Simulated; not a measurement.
# Heat capacity of In₂Pt from its phonons

Damiaoite (In₂Pt), cubic, space group Fm3̄m (No. 225), a = 6.371 Å. The phonons behind the curve were computed with PBEsol by density-functional perturbation theory on 4 × 4 × 4 wavevectors (a plane-wave cutoff of 420 eV and 12 × 12 × 12 k-points), at the computed lattice constants.

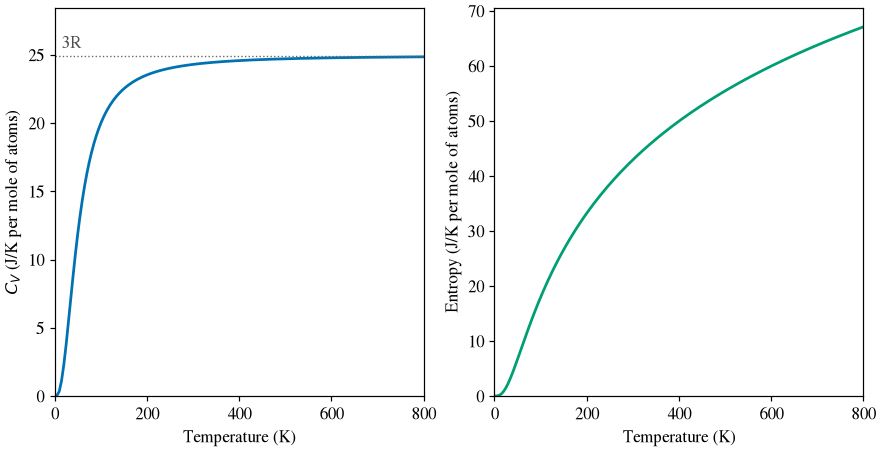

At 300 K the heat capacity is 24.3 J/K per mole of atoms, 97 % of the classical 3R = 24.9. It passes half of the classical value at 52 K. The highest phonon frequency is 169 cm⁻¹, which corresponds to 243 K: far below that temperature the stiffest modes are hardly excited. The vibrational entropy at 300 K is 42.9 J/K per mole of atoms. All of this is harmonic, at constant volume.

The run (DFPT phonons, PBEsol, In2Pt, 3 atoms, k-mesh 12×12×12, cutoff 420 eV, q-mesh 4×4×4) took 12 min on 4 threads of Arm Neoverse V1, shared host.
